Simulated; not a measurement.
## AlH3 (R-3c):Mn_Al, thermodynamic levels from a 64-atom cell

Aim: at which Fermi levels does Mn_Al in AlH3 (R-3c) change its charge? The model is a cell of 64 host atoms with 1 Al taken out and 1 Mn put in.

Main program and level: unnamed code; place-levels on LDA runs: charge-transition levels and formation energies with image-charge correction and potential alignment at the atomic sites.

In doubt: warnings of the run leave room for a lower electronic state (in some of the runs), so energies may not be the lowest and differences between runs may mislead.

## (1) Starting point

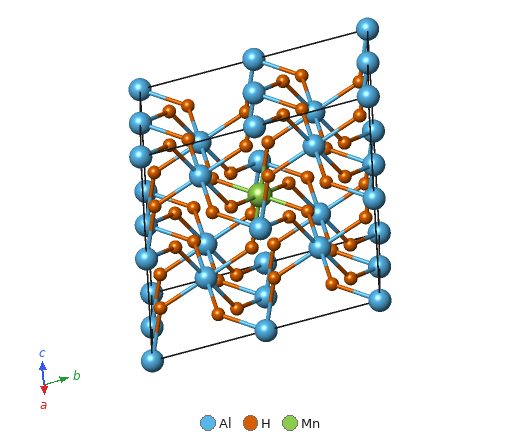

The starting structure, seen slightly off an axis (aluminium blue, hydrogen orange, manganese green). Bonds to atoms that aren't drawn are left out. Some periodic images of atoms are drawn too.

The cell holds 64 atoms: 15 Al, 48 H and 1 Mn. Cell: a = 9.236 Å, b = 9.236 Å, c = 9.236 Å, α = 55.4°, β = 55.4°, γ = 55.4°. It derives from AlH3 (space group R-3c). Nearest the centre at fractional (0.500, 0.500, 0.500): Mn58 at 0.00 Å, H56 at 1.71 Å, H13 at 1.71 Å, H23 at 1.71 Å, H28 at 1.71 Å, H38 at 1.71 Å, H43 at 1.71 Å, H27 at 3.04 Å.

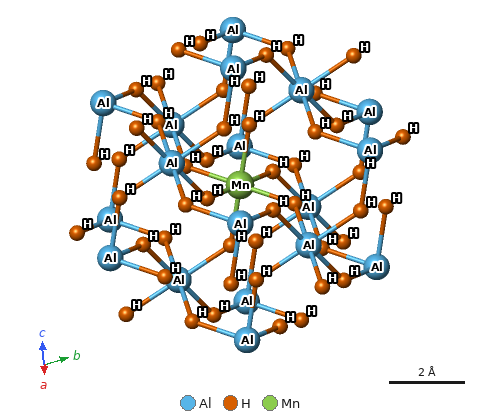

The atoms within 5 Å of the centre.

Known beforehand: the electronic dielectric constant, (5.15, 5.15, 5.35), and the static one, (11.67, 11.67, 14.54), computed on the host (DFPT, LDA).

The cell's shortest repeat is 8.6 Å.

## (2) The runs of each charge state

Levels follow from differences of total energies between charge states, each relaxed by itself.

Each atom starts 0.05 Å or so off its site in a random direction: a symmetric start keeps its symmetry, and would miss off-centre moves and Jahn–Teller distortions. Forces are taken at the zone centre alone. The cell holds 2 electrons more than the neutral one, with a uniform background that keeps it neutral on the whole.

One state's input; the others differ in charge, spin, start and seed, and in occupations where the table says so.

qm2.relax/input.yaml reads:

```yaml
crystal:
  lattice:
    - [4.29437445, 2.47935828, 7.79164247]
    - [-4.29437445, 2.47935828, 7.79164247]
    - [0.0, -4.95871645, 7.7916425]
  atoms:
    - { symbol: Al, position: [0.25, 0.25, 0.25] }
    - { symbol: Al, position: [0.0, 0.0, 0.0] }
[... 6 atom lines left out ...]
    - { symbol: Al, position: [0.25, 0.25, 0.75] }
[... 3 atom lines left out ...]
    - { symbol: H, position: [0.45360754, 0.29639246, 0.625] }
    - { symbol: H, position: [0.125, 0.45360754, 0.79639246] }
[... 2 atom lines left out ...]
    - { symbol: Al, position: [0.25, 0.75, 0.25] }
[... 3 atom lines left out ...]
    - { symbol: H, position: [0.45360754, 0.79639246, 0.125] }
[... 1 atom line left out ...]
    - { symbol: H, position: [0.29639246, 0.625, 0.45360754] }
[... 1 atom line left out ...]
    - { symbol: Al, position: [0.25, 0.75, 0.75] }
[... 1 atom line left out ...]
    - { symbol: H, position: [0.20360754, 0.875, 0.54639246] }
    - { symbol: H, position: [0.375, 0.54639246, 0.70360754] }
[... 4 atom lines left out ...]
    - { symbol: Al, position: [0.75, 0.25, 0.25] }
[... 4 atom lines left out ...]
    - { symbol: H, position: [0.625, 0.45360754, 0.29639246] }
    - { symbol: H, position: [0.79639246, 0.125, 0.45360754] }
    - { symbol: H, position: [0.54639246, 0.20360754, 0.375] }
    - { symbol: Al, position: [0.75, 0.25, 0.75] }
[... 1 atom line left out ...]
    - { symbol: H, position: [0.70360754, 0.375, 0.54639246] }
[... 4 atom lines left out ...]
    - { symbol: H, position: [0.54639246, 0.20360754, 0.875] }
    - { symbol: Al, position: [0.75, 0.75, 0.25] }
[... 2 atom lines left out ...]
    - { symbol: H, position: [0.875, 0.54639246, 0.20360754] }
[... 3 atom lines left out ...]
    - { symbol: H, position: [0.54639246, 0.70360754, 0.375] }
[... 1 atom line left out ...]
    - { symbol: Mn, position: [0.5, 0.5, 0.5] }
[... 5 atom lines left out ...]
    - { symbol: H, position: [0.54639246, 0.70360754, 0.875] }
  host:
    repeats: [2, 2, 2]
    atoms:
      - { symbol: Al, position: [0.5, 0.5, 0.5] }
      - { symbol: Al, position: [0.0, 0.0, 0.0] }
      # ... 6 more atoms of the perfect host
total_charge: -2
basis:
  ecutwfc: 420
  xc_grid: 2
hamiltonian:
  xc: lda
kpoints:
  mp_grid: { grid: [1, 1, 1] }
scf:
  occupations: { method: fixed }
  max_iter: 60
output:
  forces: true
  charged_corrections:
    epsilon: [5.15, 5.15, 5.35]
    static_epsilon: [11.67, 11.67, 14.54]
    defect_position: [0.5, 0.5, 0.5]
relax:
  f_tol: 0.02
  max_steps: 80
  random_displacement: { amplitude: 0.05, seed: 9400 }
checkpoint:
  write: "../qm2.relax.run"
  compress: false
  write_wavefunctions: true
  write_every: 100000
```

Launch:

```
dft run input.yaml --threads 2 --pin off --max-ram 3768MiB --backend cpu --events-out ev --progress --plain --runs-dir out
```

The run of this state that the levels use, under LDA:

qm2.point/input.yaml reads:

```yaml
crystal:
  checkpoint: "../qm2.relax.run"
  host: checkpoint
total_charge: -2
basis:
  ecutwfc: 420
  xc_grid: 2
hamiltonian:
  xc: lda
kpoints:
  mp_grid: { grid: [1, 1, 1] }
scf:
  occupations: { method: fermi_dirac, width: 0.01 }
  max_iter: 60
output:
  forces: true
  eigenvalues: true
  charged_corrections:
    epsilon: [5.15, 5.15, 5.35]
    static_epsilon: [11.67, 11.67, 14.54]
    defect_position: [0.5, 0.5, 0.5]
  eigenstates: { localisation: true }
  populations: true
checkpoint:
  write: "../qm2.point.run"
  compress: false
  write_wavefunctions: false
  write_every: 100000
```

Relaxations under LDA at the zone centre alone; times on 2 threads of Arm Neoverse V2, shared host:

| charge | moment (μB) | occupations | outcome | steps | largest displacement against the far atoms (Å) | time |
| --- | --- | --- | --- | --- | --- | --- |
| −2 | 0 | fixed | converged | 6 | 0.24 | 15 s |
| −2 | 4 | fixed | converged | 6 | 0.15 | 33 s |
| −2 | 2 | fixed | converged | 6 | 0.18 | 43 s |
| −1 | 1 | fixed | converged | 8 | 0.22 | 55 s |
| −1 | 5 | fixed | converged | 4 | 0.11 | 19 s |
| −1 | 3 | fixed | converged | 6 | 0.16 | 31 s |
| 0 | 0 | fixed | not converged | - | - | 8.2 s |
| 0 | 0 | fermi-dirac | converged | 5 | 0.14 | 18 s |
| 0 | 4 | fixed | not converged | - | - | 21 s |
| 0 | 4 | fermi-dirac | converged | 6 | 0.12 | 32 s |
| 0 | 2 | fixed | not converged | - | - | 22 s |
| 0 | 2 | fermi-dirac | converged | 5 | 0.14 | 33 s |
| +1 | 1 | fixed | not converged | 2 | - | 52 s |
| +1 | 1 | fermi-dirac | converged | 17 | 0.96 | 2.2 min |
| +1 | 3 | fixed | converged | 15 | 0.23 | 56 s |

Single points under LDA at the zone centre alone; times on 2 threads of Arm Neoverse V2, shared host:

| charge | moment (μB) | occupations | outcome | time |
| --- | --- | --- | --- | --- |
| −2 | 0 | fermi-dirac | converged | 4.3 s |
| −2 | 4 | fermi-dirac | converged | 19 s |
| −2 | 2 | fermi-dirac | converged | 19 s |
| −1 | 1 | fermi-dirac | converged | 18 s |
| −1 | 5 | fermi-dirac | converged | 18 s |
| −1 | 3 | fermi-dirac | converged | 17 s |
| 0 | 0 | fermi-dirac | converged | 7.2 s |
| 0 | 4 | fermi-dirac | converged | 18 s |
| 0 | 2 | fermi-dirac | converged | 19 s |
| +1 | 1 | fermi-dirac | converged | 17 s |
| +1 | 3 | fermi-dirac | converged | 17 s |

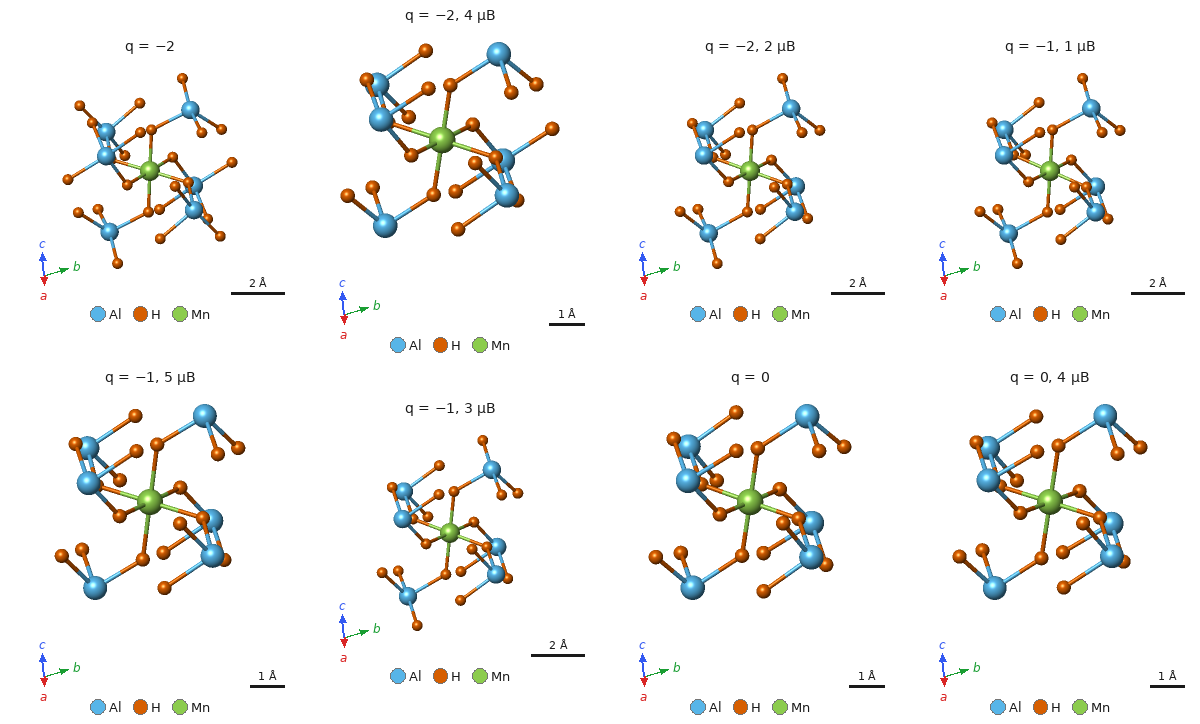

The structures near the centre after relaxation with LDA, by charge.

Distances (Å) from Mn58 to the nearest atoms after relaxation with LDA:

| charge | moment (μB) | 1. | 2. | 3. | 4. | 5. | 6. |
| --- | --- | --- | --- | --- | --- | --- | --- |
| −2 | 0 | H 1.63 | H 1.63 | H 1.63 | H 1.63 | H 1.63 | H 1.63 |
| −2 | 4 | H 1.66 | H 1.66 | H 1.66 | H 1.66 | H 1.79 | H 1.79 |
| −2 | 2 | H 1.63 | H 1.63 | H 1.63 | H 1.64 | H 1.64 | H 1.64 |
| −1 | 1 | H 1.62 | H 1.62 | H 1.63 | H 1.63 | H 1.64 | H 1.64 |
| −1 | 5 | H 1.80 | H 1.80 | H 1.80 | H 1.80 | H 1.80 | H 1.80 |
| −1 | 3 | H 1.66 | H 1.66 | H 1.67 | H 1.67 | H 1.80 | H 1.80 |
| 0 | 0 | H 1.63 | H 1.63 | H 1.63 | H 1.63 | H 1.63 | H 1.63 |
| 0 | 4 | H 1.65 | H 1.65 | H 1.73 | H 1.73 | H 1.76 | H 1.77 |
| 0 | 2 | H 1.64 | H 1.64 | H 1.64 | H 1.64 | H 1.64 | H 1.64 |
| +1 | 1 | H 1.56 | H 1.57 | H 1.57 | H 1.59 | H 1.60 | H 1.60 |
| +1 | 3 | H 1.63 | H 1.63 | H 1.64 | H 1.64 | H 1.64 | H 1.64 |

## (3) place-levels, LDA

A charged cell interacts with its images and the background, and its potential has another zero than the host's. place-levels removes the first by a point-charge model, screened by the static dielectric constant since the ions have relaxed around the charge, and the second by comparing potentials at atoms far from the defect.

The host is a run of the defect-free crystal in the same cutoffs, grids and k-points, so that basis and sampling errors cancel in part in the differences. The host is run in a cell of 8 atoms on a matching mesh. Its band edges are searched through the zone by a band path, so the gap is smaller than, or equal to, that on the mesh.

levels.point.yaml reads:

```yaml
host:
  run: host.point.run
states: [qm2.point.run, qm2_M4.point.run, qm2_M2.point.run, qm1_M1.point.run, qm1_M5.point.run, qm1_M3.point.run, q0.point.run, q0_M4.point.run, q0_M2.point.run, qp1_M1.point.run, qp1_M3.point.run]
geometry_from:
  qm2.point.run: qm2.relax.run
  qm2_M4.point.run: qm2_M4.relax.run
  qm2_M2.point.run: qm2_M2.relax.run
  qm1_M1.point.run: qm1_M1.relax.run
  qm1_M5.point.run: qm1_M5.relax.run
  qm1_M3.point.run: qm1_M3.relax.run
  q0.point.run: q0.relax_smeared.run
  q0_M4.point.run: q0_M4.relax_smeared.run
  q0_M2.point.run: q0_M2.relax_smeared.run
  qp1_M1.point.run: qp1_M1.relax_smeared.run
  qp1_M3.point.run: qp1_M3.relax.run
  host.point.run: host.relax.run
```

Launch:

```
dft place-levels levels.point.yaml -- --threads 2 --pin off --max-ram 3768MiB
```

Numbers of over 12 decimals in the logs are rounded to 6 here.

What it wrote:

```text
[... repeated set-up lines and file paths are left out, and long positions are rounded to six places ...]
(+1/0) 1.361 eV above the valence edge, 0.898 eV under the conduction edge
(0/-1) 1.847 eV above the valence edge, 0.413 eV under the conduction edge
(-1/-2) 2.294 eV above the valence edge, in the conduction band
  edges by lda, gap 2.259 eV; the host is sampled to repeats of 8.59 Å
  the defect's cells are sampled to repeats of 8.59 Å, like sampling
  charge +1: -12285.8113 eV with its correction of +0.363 eV, at epsilon [11.67, 11.67, 14.54], aligned at sites: +0.1543 eV, mean over 9 atomic sites at or beyond 4.29 Å from the defect at [0.5000, 0.5000, 0.5000], with +0.000000 for the charge's moments and [...]
  charge 0: +0.000 eV for its dipole among its images, +0.000 omitted
  states[8] (q0_M2.point.run): levels filled in part (TS 0.014 eV): its energy is of no whole electron's
  charge -1: -12279.0791 eV with its correction of -0.022 eV, at epsilon [11.67, 11.67, 14.54], aligned at sites: +0.2313 eV, mean over 9 atomic sites at or beyond 4.29 Å from the defect at [0.5000, 0.5000, 0.5000], with +0.000000 for the charge's moments and [...]
  charge -2: -12275.0229 eV with its correction of +0.245 eV, at epsilon [11.67, 11.67, 14.54], aligned at sites: +0.2952 eV, mean over 9 atomic sites at or beyond 4.29 Å from the defect at [0.5000, 0.5000, 0.5000], with +0.000000 for the charge's moments and [...]
  charge +1: states[10] (qp1_M3.point.run) stands 0.377 eV higher, with a moment of 3.00 μB against 1.00
  charge 0: states[7] (q0_M4.point.run) stands 0.612 eV higher, with a moment of 4.00 μB against 2.00
  charge 0: states[6] (q0.point.run) stands 0.830 eV higher, with a moment of 0.00 μB against 2.00
  states[6] (q0.point.run): levels filled in part (TS 0.038 eV): its energy is of no whole electron's
  charge -1: states[5] (qm1_M3.point.run) stands 0.670 eV higher, with a moment of 3.00 μB against 1.00
  charge -1: states[4] (qm1_M5.point.run) stands 0.715 eV higher, with a moment of 5.00 μB against 1.00
  charge -2: states[2] (qm2_M2.point.run) stands 0.288 eV higher, with a moment of 2.00 μB against 0.00
  charge -2: states[1] (qm2_M4.point.run) stands 0.933 eV higher, with a moment of 4.00 μB against 0.00
  of states[9] (qp1_M1.point.run): how wide its charge is, is not read beside other atoms or cores, and a band state would take no correction. [...]
  of states[8] (q0_M2.point.run): its only k-point is the zone centre, where a defect's energies can be off by tenths of an eV or more: see "From the zone centre to a mesh" in the quickstart; stability_check_not_made
  of states[3] (qm1_M1.point.run): how wide its charge is, is not read beside other atoms or cores, and a band state would take no correction. [...]
  of states[0] (qm2.point.run): how wide its charge is, is not read beside other atoms or cores, and a band state would take no correction. [...]
  of states[10] (qp1_M3.point.run): how wide its charge is, is not read beside other atoms or cores, and a band state would take no correction. [...]
  of states[7] (q0_M4.point.run): its only k-point is the zone centre, where a defect's energies can be off by tenths of an eV or more: see "From the zone centre to a mesh" in the quickstart; [...]
  of states[6] (q0.point.run): its only k-point is the zone centre, where a defect's energies can be off by tenths of an eV or more: see "From the zone centre to a mesh" in the quickstart
  of states[5] (qm1_M3.point.run): how wide its charge is, is not read beside other atoms or cores, and a band state would take no correction. [...]
  of states[4] (qm1_M5.point.run): how wide its charge is, is not read beside other atoms or cores, and a band state would take no correction. [...]
  of states[2] (qm2_M2.point.run): how wide its charge is, is not read beside other atoms or cores, and a band state would take no correction. [...]
  of states[1] (qm2_M4.point.run): how wide its charge is, is not read beside other atoms or cores, and a band state would take no correction. [...]
```

Elapsed: 0.55 s, on 2 threads of Arm Neoverse V2, shared host.

Levels between the charges placed, in eV above the valence top:

|  | gap (eV) | (+1/0) | (0/−1) | (−1/−2) |
| --- | --- | --- | --- | --- |
| LDA | 2.26 | 1.36 | 1.85 | 2.29 |

Corrections by state:

| charge | moment (μB) | image terms and alignment (eV) | band filling (eV) | ε used | over the lowest of its charge, as the program ranks them, band filling apart (eV) |
| --- | --- | --- | --- | --- | --- |
| +1 | 1.0 | 0.363 | - | principal values (11.67, 11.67, 14.54) | 0.000 |
| 0 | 2.0 | 0.000 | - | - | 0.000 |
| −1 | 1.0 | -0.022 | - | principal values (11.67, 11.67, 14.54) | 0.000 |
| −2 | 0.0 | 0.245 | - | principal values (11.67, 11.67, 14.54) | 0.000 |
| +1 | 3.0 | 0.431 | - | principal values (11.67, 11.67, 14.54) | 0.377 |
| 0 | 4.0 | 0.000 | - | - | 0.612 |
| 0 | 0.0 | 0.000 | - | - | 0.830 |
| −1 | 3.0 | -0.030 | - | principal values (11.67, 11.67, 14.54) | 0.670 |
| −1 | 5.0 | -0.011 | - | principal values (11.67, 11.67, 14.54) | 0.715 |
| −2 | 2.0 | -0.037 | - | principal values (11.67, 11.67, 14.54) | 0.288 |
| −2 | 4.0 | -0.070 | - | principal values (11.67, 11.67, 14.54) | 0.933 |

From the program's caveats on the states, each cut to its opening words:

- charge +1 (1 μB), −1 (1 μB), −2, +1 (3 μB), −1 (3 μB), −1 (5 μB), −2 (2 μB), −2 (4 μB): how wide its charge is, is not read beside other atoms or cores, and a band state would take no correction
- charge +1 (1 μB), 0 (2 μB), −1 (1 μB), −2, +1 (3 μB), 0 (4 μB), 0, −1 (3 μB), −1 (5 μB), −2 (2 μB), −2 (4 μB): its only k-point is the zone centre, where a defect's energies can be off by tenths of an eV or more
- charge +1 (1 μB): its alignment with the host at atomic sites is doubtful: the mean over the far sites moves by -0.1205 eV from their farther parts to their nearer, more than [...]
- charge +1 (1 μB), 0 (2 μB), −1 (1 μB), +1 (3 μB), 0 (4 μB), −1 (3 μB), −1 (5 μB), −2 (2 μB), −2 (4 μB): flagged: stability check not made
- charge −1 (1 μB): its alignment with the host at atomic sites is doubtful: the mean over the far sites moves by -0.0621 eV from their farther parts to their nearer, more than [...]
- charge −2: its alignment with the host at atomic sites is doubtful: the mean over the far sites moves by -0.1350 eV from their farther parts to their nearer, more than [...]
- charge 0 (4 μB): its moments are held at its close (magnetization.spin_locking), by a field of 0.074 eV a Bohr magneton, and its energy and levels are of the state that this [...]
- charge −1 (5 μB), −2 (4 μB): its alignment with the host at atomic sites is doubtful: the bonds of the host's hydrogens, which are not read, differ in the charged cell from the host's by [...]
- charge −2 (2 μB): its alignment with the host at atomic sites is doubtful: the mean over the far sites moves by -0.0507 eV from their farther parts to their nearer, more than [...]
- charge −2 (2 μB): its moments are held at its close (magnetization.spin_locking), by a field of 0.226 eV a Bohr magneton, and its energy and levels are of the state that this [...]
- charge −2 (4 μB): its moments are held at its close (magnetization.spin_locking), by a field of 0.078 eV a Bohr magneton, and its energy and levels are of the state that this [...]

Charge transition levels, in eV, zero at the valence-band top of the host:

|  | conduction bottom | valence top |
| --- | --- | --- |
| Mn_Al | 2.26 | 0.00 |

|  | level | energy (eV) |
| --- | --- | --- |
| Mn_Al | (+1/0) | 1.36 |
| Mn_Al | (0/−1) | 1.85 |
| Mn_Al | (−1/−2) | 2.29 |

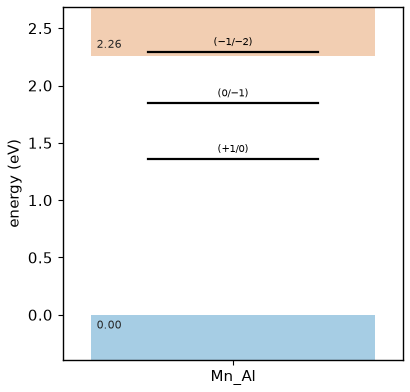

Charge transition levels. Shaded: valence and conduction bands.

## (4) What came out

* gap of the host: 2.26 eV (LDA)
* level (plus 1/0): 1.36 eV above the valence top
* level (0/minus 1): 1.85 eV above the valence top
* level (minus 1/minus 2): 2.29 eV above the valence top, past the conduction bottom
* lowest of the charges placed, just above the valence top (0.02 eV): +1
* lowest of the charges placed, just below the conduction bottom (0.02 eV): −1

**Reading.** Of the charges placed (−2, −1, 0 and +1), the lowest changes at 1.36 eV (+1/0) and 1.85 eV (0/−1) above the valence top, in a gap of 2.26 eV. (−1/−2) lies 0.03 eV from a band edge, less than the doubt on such levels. Charges above +1 were not placed, so these runs say nothing of levels that involve them. States placed: +1 at 1 μB and 3 μB; 0 at 2 μB, 4 μB and 0 μB; −1 at 1 μB, 3 μB and 5 μB; −2 at 0 μB, 2 μB and 4 μB. Other spin states or structures, where not listed, weren't placed. At these k-points the host's energy lies 0.020 eV an atom over its dense-mesh value, so formation energies, which change the electron count of bands, can be off by tenths of an eV. The program doubts the alignment of potentials for at least one state, a sign that the cell is small. Keep in mind: sampling at the zone centre alone can move energies of charged and open-shell states by tenths of an eV or more in cells of this size; the images are only 8.6 Å apart; LDA makes the gap too small and tends to spread out bound carriers.

[Logs are printed without paths, hosts, clocks, repeated set-up lines and the standing remarks that a program may print on its own settings, such as how far it seeks lower states.]

[Hosts, paths, dates, database ids (printed as entryN), source tags and the programs' standing remarks are cut or masked in the printed files.]

[Where a table of states has a column of steps, it counts the stored structures, which are thinned; the runs took as many ionic steps or more.]

[A defect's name tells the site on which it was built; relaxed atoms can leave that site.]

[For some hosts the program warned that the k-mesh of the response run may be too coarse for force constants and the static dielectric constant; such warnings are not shown here.]
